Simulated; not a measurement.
## Angle-resolved view of bilayer VO2F

How far below the vacuum do the levels of bilayer VO2F lie, and where along the normal do they sit?

Program: an electronic-structure code. Level of theory: DFT, LDA+U, plane-wave PAW, default files, scalar-relativistic, in the first sound run; inputs show where later runs differ. Results are calculated unless marked as measured.

### Step 1. Starting point

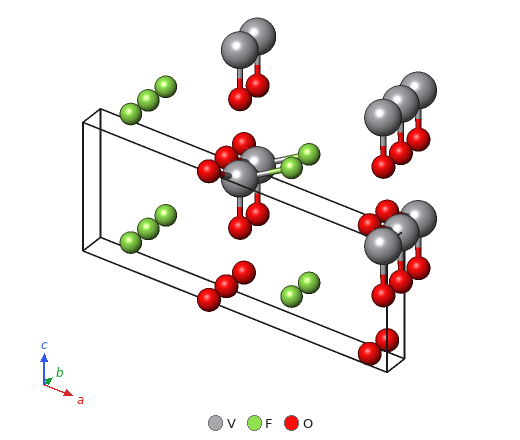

The cell as given, slightly off an axis (vanadium grey, fluorine green, oxygen red). 1×2×2 cells are drawn. This picture shows the conventional cell, with its axes. Bonds to atoms that aren't drawn are left out. Some periodic images of atoms are drawn too.

Structure file:

```cif
data_structure
_symmetry_space_group_name_H-M 'Cm'
_symmetry_Int_Tables_number 8
_cell_length_a 10.7668
_cell_length_b 3.1885
_cell_length_c 4.2412
_cell_angle_alpha 90.000
_cell_angle_beta 110.374
_cell_angle_gamma 90.000
_cell_volume 136.49
loop_
_atom_site_label
_atom_site_type_symbol
_atom_site_symmetry_multiplicity
_atom_site_Wyckoff_symbol
_atom_site_fract_x
_atom_site_fract_y
_atom_site_fract_z
_atom_site_occupancy
V1 V 2 a 0.98700 0.00000 0.96934 1
F1 F 2 a 0.65734 0.50000 0.21378 1
O1 O 2 a 0.91428 0.50000 0.01105 1
O2 O 2 a 0.98812 0.00000 0.58803 1
```

### Step 2. The crystal that the slab is cut from

The crystal itself, as given and without relaxation, is the reference for what the surface changes.

input.yaml reads:

```yaml
crystal:
  lattice:
    - [5.383408, -1.594244, 0.0]
    - [5.383408, 1.594244, 0.0]
    - [-1.476561, 0.0, 3.975826]
  atoms:
    - { symbol: V, position: [0.013001, 0.013001, 0.030661], spin: 2.0 }
    - { symbol: F, position: [0.842663, 0.842663, 0.786225] }
    - { symbol: O, position: [0.585716, 0.585716, 0.98895] }
    - { symbol: O, position: [0.011883, 0.011883, 0.411973] }
magnetization:
  spin_polarized: true
kpoints:
  mp_grid: { grid: [10, 10, 8] }
scf:
  occupations: { method: fermi_dirac, width: 0.02 }
  n_extra_bands: 12
hamiltonian:
  xc: lda
  pseudopotentials: { kind: paw }
  hubbard: [{ species: V, l: d, u_eff: 3.25 }]
output:
  forces: true
  stress: true
  efg: { contact_densities: true }
  dos:
    projected: true
    de: 0.05
    e_range: [-30, 12]
    nscf_kmesh: { grid: [14, 14, 10] }
```

Run with:

```bash
dft run input.yaml --threads 4 --pin off --max-ram 8192MiB --backend cpu --events-out ev --progress --plain --runs-dir out
```

Numbers of over 12 decimals in the logs are rounded to 6 here.

The program printed:

```text
V: projections on atomic orbitals take those of the free atom [Ne] 3s2 3p6 3d3 4s2, of charge +0.00 (hamiltonian.pseudopotentials.projection_atoms); the dataset's partial waves leave at most 5.8e-7 of an orbital's norm unspanned inside its sphere
F: projections on atomic orbitals take those of the free atom [He] 2s2 2p5, of charge +0.00 (hamiltonian.pseudopotentials.projection_atoms); the dataset's partial waves leave at most 1.6e-8 of an orbital's norm unspanned inside its sphere
O: projections on atomic orbitals take those of the free atom [He] 2s2 2p4, of charge +0.00 (hamiltonian.pseudopotentials.projection_atoms); the dataset's partial waves leave at most 1.9e-8 of an orbital's norm unspanned inside its sphere
scf.n_extra_bands = 12 over 16 filled bands (N_el = 32.0): the run solves 28 bands
Engine: dft, aarch64-unknown-linux-gnu
Pseudopotentials: kind: paw
Pseudopotential: V, paw, valence charge 13, recommended cutoff 420 eV (normal), V.paw
Pseudopotential: F, paw, valence charge 7, recommended cutoff 420 eV (normal), F.paw
Pseudopotential: O, paw, valence charge 6, recommended cutoff 420 eV (normal), O.paw
Functional definition: SPW92
  exchange = slater_x
  correlation = pw_c
Crystal: 4 atoms, lattice volume = 68.245 Å³
Basis set: ecut = 420 eV, 1331 PW (Γ)
Bands: 28, of which v1, the nominal top of the filled ones, is band 16 counted from 1 (15 counted from 0)
Symmetry: 2 space group operations
Space group: Cm (ITA 8), of the structure as read, at distance tolerance 4.1e-5 Å
Magnetic group: BNS 8.32 (UNI 39), of the structure as read, at distance tolerance 4.1e-5 Å
k-points: 227 of 800 (time reversal used)
Non-local potential: V, projectors of the file, l = 0: 3, l = 1: 2, l = 2: 3, l = 3: 1
Non-local potential: F, projectors of the file, l = 0: 2, l = 1: 2, l = 2: 1
Non-local potential: O, projectors of the file, l = 0: 2, l = 1: 2, l = 2: 1
PAW form: soft (Blöchl's): semilocal exchange-correlation on the pseudo side does not see the compensation charge
PAW frozen core: V, regenerated for the run's functional, and the local potential with it (the file was generated under x = pbe(κ = 0.804, μ = 0.219515), c = pbe(β = 0.066725))
PAW frozen core: F, regenerated for the run's functional, and the local potential with it (the file was generated under x = pbe(κ = 0.804, μ = 0.219515), c = pbe(β = 0.066725))
PAW frozen core: O, regenerated for the run's functional, and the local potential with it (the file was generated under x = pbe(κ = 0.804, μ = 0.219515), c = pbe(β = 0.066725))
PAW one-centre angular grid: V, 590 points (default); XC on 64 Gauss nodes
PAW one-centre angular grid: F, 110 points (default); XC on 64 Gauss nodes
PAW one-centre angular grid: O, 110 points (default); XC on 64 Gauss nodes
Initial density: superposition of atomic densities (chi_scale 0.1, normalization cell, long waves kept (reshape's long-wave potential 0.23 eV rms))
Starting moments: Σ|m| = 2 μB on 1 of 4 sites
Initial wavefunctions: pseudopotential atomic-orbital guess
Functional: x = slater, c = lda
SCF iter   1: F=—  HF=-4775.219250 eV  |F-HF|=—  |Δ(HF+E_count)|=         —  Δρ=2.53e-1 (↑2.53e-1 ↓2.21e-1)  dr2=2.16e2  dr2_m=3.25e-1  M=1.679 μB ∫|m|=2.502 μB  β_m=1.00  ethr=3.10e-3  ⟨swp⟩=6.3  Hψ=59367  notcnv=0  defer=62
preconditioner: auto → none  [metal: Δε(μ)=0.001 eV  Ē_g=16.189 eV  σ=0.020 eV  W_gap=0.02  n_scr=12 (ndim 8)  ℏωp=22.0 eV  f_vac=0.223  D(μ)=3.31/eV (n_scr^D=32)  sad-step TF]
SCF iter   2: F=—  HF=-4766.949602 eV  |F-HF|=—  |Δ(HF+E_count)|=    8.27e0  Δρ=1.53e-1 (↑1.53e-1 ↓8.26e-2)  dr2=2.38e1  dr2_m=2.16e0  M=0.000 μB ∫|m|=0.733 μB  β_m=0.30  ethr=3.10e-3  ⟨swp⟩=4.0  Hψ=37426  notcnv=0  defer=2512
SCF iter   3: F=—  HF=-4763.586200 eV  |F-HF|=—  |Δ(HF+E_count)|=    3.36e0  Δρ=8.28e-2 (↑8.28e-2 ↓5.39e-2)  dr2=7.50e0  dr2_m=7.37e-1  M=0.000 μB ∫|m|=1.249 μB  β_m=0.30  ethr=3.10e-3  ⟨swp⟩=3.0  Hψ=28639  notcnv=0  defer=2816
SCF iter   4: F=—  HF=-4763.039940 eV  |F-HF|=—  |Δ(HF+E_count)|=   5.46e-1  Δρ=7.32e-2 (↑7.32e-2 ↓2.88e-2)  dr2=5.50e0  dr2_m=6.13e-1  M=0.000 μB ∫|m|=0.734 μB  β_m=0.30  ethr=3.10e-3  ⟨swp⟩=2.0  Hψ=24579  notcnv=0  defer=2682
SCF iter   5: F=—  HF=-4762.364658 eV  |F-HF|=—  |Δ(HF+E_count)|=   6.75e-1  Δρ=3.19e-2 (↑3.19e-2 ↓1.49e-2)  dr2=5.59e-1  dr2_m=2.60e-1  M=0.000 μB ∫|m|=0.810 μB  β_m=0.30  ethr=3.10e-3  ⟨swp⟩=2.0  Hψ=25298  notcnv=0  defer=2791
SCF iter   6: F=—  HF=-4762.345714 eV  |F-HF|=—  |Δ(HF+E_count)|=   1.89e-2  Δρ=2.11e-2 (↑2.11e-2 ↓1.30e-2)  dr2=1.80e-1  dr2_m=1.54e-1  M=0.000 μB ∫|m|=0.722 μB  β_m=0.30  ethr=1.75e-3  ⟨swp⟩=2.0  Hψ=12580  notcnv=0  defer=2791
SCF iter   7: F=—  HF=-4762.350977 eV  |F-HF|=—  |Δ(HF+E_count)|=   5.26e-3  Δρ=1.33e-2 (↑1.33e-2 ↓1.19e-2)  dr2=1.54e-2  dr2_m=9.41e-2  M=0.000 μB ∫|m|=0.648 μB  β_m=0.30  ethr=5.64e-4  ⟨swp⟩=2.0  Hψ=18885  notcnv=0  defer=2907
SCF iter   8: F=—  HF=-4762.374825 eV  |F-HF|=—  |Δ(HF+E_count)|=   2.38e-2  Δρ=1.13e-2 (↑8.58e-3 ↓1.13e-2)  dr2=9.11e-3  dr2_m=6.12e-2  M=0.000 μB ∫|m|=0.581 μB  β_m=0.30  ethr=4.80e-5  ⟨swp⟩=2.4  Hψ=17035  notcnv=0  defer=2907
Mixer restart at iter 8: flushing history
spin-set hold released at iteration 8 (site moments contracting): the magnetisation degrees of freedom join the quasi-Newton model from the next iteration; the mixer history was flushed
SCF iter   9: F=—  HF=-4762.391139 eV  |F-HF|=—  |Δ(HF+E_count)|=   1.63e-2  Δρ=1.02e-2 (↑1.02e-2 ↓7.05e-3)  dr2=9.63e-3  dr2_m=4.59e-2  M=0.000 μB ∫|m|=0.505 μB  β_m=0.65  ethr=2.85e-5  ⟨swp⟩=2.6  Hψ=17661  notcnv=0  defer=2907
[...]
SCF iter  18: F=—  HF=-4762.436366 eV  |F-HF|=—  |Δ(HF+E_count)|=   3.36e-7  Δρ=2.34e-5 (↑2.34e-5 ↓2.19e-5)  dr2=1.34e-6  dr2_m=2.40e-8  M=0.000 μB ∫|m|=0.000 μB  β_m=0.84  ethr=3.13e-10  ⟨swp⟩=10.5  Hψ=68052  notcnv=0
SCF iter  19: F=—  HF=-4762.436366 eV  |F-HF|=—  |Δ(HF+E_count)|=   4.96e-8  Δρ=1.92e-5 (↑1.83e-5 ↓1.92e-5)  dr2=1.04e-6  dr2_m=9.18e-9  M=0.000 μB ∫|m|=0.000 μB  β_m=0.63  ethr=1.03e-9  ⟨swp⟩=2.0  Hψ=16579  notcnv=0
SCF iter  20: F=—  HF=-4762.436366 eV  |F-HF|=—  |Δ(HF+E_count)|=   1.02e-7  Δρ=7.53e-6 (↑6.77e-6 ↓7.53e-6)  dr2=1.40e-7  dr2_m=2.01e-9  M=0.000 μB ∫|m|=0.000 μB  β_m=0.58  ethr=1.03e-9  ⟨swp⟩=1.0  Hψ=9769  notcnv=0
iter 21 did not close the SCF: its close was put off for a magnetic moment that had not settled (scf_convergence_deferred on its scf_iter line)
SCF iter  21: F=-4762.436365 eV  HF=-4762.436366 eV  |F-HF|=1.74e-8  |Δ(HF+E_count)|=   1.77e-8  Δρ=2.86e-6 (↑2.53e-6 ↓2.86e-6)  dr2=1.92e-8  dr2_m=4.80e-10  M=0.000 μB ∫|m|=0.000 μB  β_m=0.49  ethr=3.13e-10  ⟨swp⟩=3.1  Hψ=29217  notcnv=0
iter 22 did not close the SCF: its close was put off for a magnetic moment that had not settled (scf_convergence_deferred on its scf_iter line)
SCF iter  22: F=-4762.436366 eV  HF=-4762.436366 eV  |F-HF|=1.89e-9  |Δ(HF+E_count)|=   1.76e-9  Δρ=1.14e-6 (↑1.14e-6 ↓7.37e-7)  dr2=2.08e-9  dr2_m=1.28e-10  M=0.000 μB ∫|m|=0.000 μB  β_m=0.40  ethr=6.01e-11  ⟨swp⟩=1.8  Hψ=29211  notcnv=0
iter 23 did not close the SCF: its close was put off for a magnetic moment that had not settled (scf_convergence_deferred on its scf_iter line)
SCF iter  23: F=-4762.436366 eV  HF=-4762.436366 eV  |F-HF|=1.82e-12  |Δ(HF+E_count)|=  2.47e-10  Δρ=2.98e-7 (↑2.62e-7 ↓2.98e-7)  dr2=3.38e-11  dr2_m=3.78e-11  M=0.000 μB ∫|m|=0.000 μB  β_m=0.48  ethr=6.51e-12  ⟨swp⟩=1.0  Hψ=27888  notcnv=0
SCF iter  24: F=-4762.436366 eV  HF=-4762.436366 eV  |F-HF|=7.28e-12  |Δ(HF+E_count)|=  2.18e-11  Δρ=1.49e-7 (↑1.49e-7 ↓1.33e-7)  dr2=5.74e-12  dr2_m=1.09e-11  M=0.000 μB ∫|m|=0.000 μB  ethr=1.00e-12  ⟨swp⟩=1.0  Hψ=24297  notcnv=0
SCF 1 converged in 24 iterations: F = -4762.436366 eV  dr2 = 5.74e-12
  greatest PAW one-centre occupation: 1.000 electrons in one spin orbital (limit 2), on the V atom at site 0 (counted from 0), in its partial waves of l = 0
WARN: the starting moments were not kept: the SCF closed with an absolute magnetisation of 3.0e-6 μB, where they sum to 2 μB in size (1 site). That is at most 0.1 of that sum. Measured as dr2_m measures the in/out step, that magnetisation stands 3.1e-12 eV from none, at or under the dr2_threshold of 1.0e-7 eV: it is no larger than a step whose dr2_m would equal this threshold. The system may hold no moment; this SCF  [...]
NSCF: frozen V_eff on 534 k-points
SCF converged after 24 iterations
Magnetization: 0.0000 μB (16.0000 up, 16.0000 down)
Absolute magnetization: 0.0000 μB (∫|ρ↑−ρ↓|, with the PAW one-centre terms)
Spin contamination: 0.0000 ħ² per cell (⟨S²⟩ above its minimum at these occupations)
Per-site moments (μB) at R_I (Å): [(-7.299188599992751e-7, 0.668842), (-1.2989957218800712e-7, 0.727967), (6.656476279004418e-7, 0.747330), (-2.7533030433838403e-8, 0.668842)]
Free energy (F): -4762.436366 eV
Harris-Foulkes:  -4762.436366 eV  (|F-HF|=7.28e-12)
Internal energy: -4762.436366 eV  (E = F + TS)
E sigma→0 (E₀):  -4762.436366 eV
Fermi energy:    1.514135 eV
--- Per-component energies (eV) ---
  E_band       = -497.245606
  E_kinetic    = 879.809858
  E_local      = -3845.094726  (includes V_loc(G=0)·N_el)
  E_nonlocal   = 127.695030
  E_hartree    = 1558.042307
  E_xc         = -347.914801
  E_vxc        = -446.504634  (∫ρ·V_xc dr)
  E_hubbard    = 3.500133  (on-site DFT+U / exact-exchange correction)
  E_vhub       = 1.810903  (the Hubbard potential's part of the band-sum identity)
  E_paw        = -1537.839953  (= ΣΔE_a)
  E_vpaw       = -331.053802  (= ΣTr[D̂ρ^β])
  E_aug_tail   = 0.007084  (compensation charges beyond the density's cutoff)
  E_ewald      = -1601.294543
  E_core_change = 0.653244  (= ΣΔE_core)
  E_smearing   = -0.000000  (= −TS)
  E_closure    = -0.000000  (closes the sum)
  Σ components = -4762.436366   (vs F -4762.436366, Δ=0.00e0)
--- Forces (eV/Å), atoms counted from 1 ---
  atom   1  V     -0.75613240    -0.00000000     0.83616081
  atom   2  F      1.18666339    -0.00000000     0.72691722
  atom   3  O     -1.08709071    -0.00000000     0.17139273
  atom   4  O      0.65655804     0.00000000    -1.73446453
  max |Σ_I F_I| component: 6.24e-6 eV/Å
--- Stress (GPa, compression-positive) ---
       -8.117485      -0.000000       0.799455
       -0.000000      -8.892510       0.000000
        0.799455       0.000000     -10.640118
  P = ⅓ Tr σ = -9.2167 GPa (-92.167 kbar)
--- PAW observables at the nuclei: V_zz in 10²¹ V/m², potentials from the cell's mean, atoms counted from 1 ---
  atom   1  V  V_zz =    +5.942386   η = 0.0989   by run symmetry: allowed
            electrostatic potential = -2680.532995 V   contact ρ = 65607.677589 e/Å³   contact ρ_s (e/Å³): all electrons -0.000003, valence -0.000005
  atom   2  F  V_zz =    +8.188343   η = 0.6445   by run symmetry: allowed
            electrostatic potential = -732.325032 V   contact ρ = 3087.082575 e/Å³   contact ρ_s (e/Å³): all electrons -0.000004, valence -0.000005
  atom   3  O  V_zz =    -4.725528   η = 0.6458   by run symmetry: allowed
            electrostatic potential = -615.895961 V   contact ρ = 2126.791535 e/Å³   contact ρ_s (e/Å³): all electrons +0.000001, valence +0.000002
  atom   4  O  V_zz =    -0.373585   η = 0.1992   by run symmetry: allowed
            electrostatic potential = -616.022268 V   contact ρ = 2129.703895 e/Å³   contact ρ_s (e/Å³): all electrons -0.000005, valence -0.000006
--- Band table (eV; the first three rows and the last of 454) ---
  k-point 0 ↑: bands = [... 12 lower, -1.8682, -1.3313, -0.7799, -0.6816, 3.0786, 3.5794, 5.0429, 5.5190, ... 8 higher]
  k-point 1 ↑: bands = [... 12 lower, -1.9965, -1.1761, -0.7799, -0.5375, 3.1321, 3.6068, 5.0647, 5.6032, ... 8 higher]
  k-point 2 ↑: bands = [... 12 lower, -2.0236, -1.0649, -0.7803, -0.2833, 3.2626, 3.6707, 5.1321, 5.7131, ... 8 higher]
  k-point 226 ↓: bands = [... 12 lower, -2.0783, -1.0741, -0.7732, -0.0479, 3.4515, 3.8044, 5.0830, 5.6790, ... 8 higher]
Occupation matrices written to <dir>
```

Elapsed: 1.8 min, on 4 threads of Arm Neoverse V1, shared host; peak memory 1.4 GiB.

This step gave:

* free energy: -4762.4364 eV
* Fermi energy: 1.514 eV
* symmetry operations: 2
* pressure: -9.217 GPa
* gap on the k-mesh: 2.445 eV
* zero of energy: valence-band maximum
* share of occupied states in no projected shell: 0.0044 of the occupied states in the window

The spectra weight each projected shell by its atomic cross section (Dirac–Hartree–Slater) and angular factor, for linear light with the analyser at 0° from the polarisation. Broadening, on top of any smearing of the DOS itself: a Gaussian of 0.2 eV and a Lorentzian of 0.2 eV plus 0.05 times the binding energy (full widths), Fermi edge at 300 K. Curves are cut 10 eV under the photon energy, above any shell that the free atom's threshold puts out of reach, or at the lower edge of the window: 11.2 eV at 21.2 eV, 22.5 eV at 40.8 eV, 22.5 eV at 1486.7 eV and 22.5 eV at 5414.7 eV. Dipole terms alone, which is rough above 3 keV; no background, satellites or final-state effects.

Share of each shell in the spectrum's area (%), by photon energy:

| shell | 21.2 eV | 40.8 eV | 1486.7 eV | 5414.7 eV |
| --- | --- | --- | --- | --- |
| V 4s | 0.0 | 0.1 | 1.3 | 3.0 |
| V 3d | 9.0 | 13.2 | 3.8 | 0.6 |
| F 2s | 0.0 | 2.0 | 37.7 | 43.3 |
| F 2p | 22.9 | 28.1 | 5.2 | 1.3 |
| O 2s | 0.0 | 6.3 | 47.8 | 50.7 |
| O 2p | 68.0 | 50.2 | 4.2 | 0.9 |

Cross sections used, in Mb an electron:

| shell | 21.2 eV | 40.8 eV | 1486.7 eV | 5414.7 eV |
| --- | --- | --- | --- | --- |
| V 4s | 0.075 | 0.061 | 2.5e-4 | 1.5e-5 |
| V 3d | 2.0 | 1.9 | 1.4e-4 | 7.1e-7 |
| F 2s | - | 0.25 | 0.0014 | 4.0e-5 |
| F 2p | 2.0 | 1.6 | 1.3e-4 | 1.0e-6 |
| O 2s | - | 0.40 | 9.4e-4 | 2.4e-5 |
| O 2p | 2.7 | 1.6 | 6.3e-5 | 4.6e-7 |

The starting moments died away, so the state found is non-magnetic.

(Part 1 of 5 ends here.)

[Logs are printed without paths, hosts, clocks, repeated set-up lines and the standing remarks that a program may print on its own settings, such as how far it seeks lower states.]

[Hosts, paths, dates, database ids (printed as entryN), source tags and the programs' standing remarks are cut or masked in the printed files.]

[Maps of the electrostatic potential energy from the program leave out the sawtooth potential of an applied field or a dipole correction, so their vacuum need not be flat; work functions include it.]
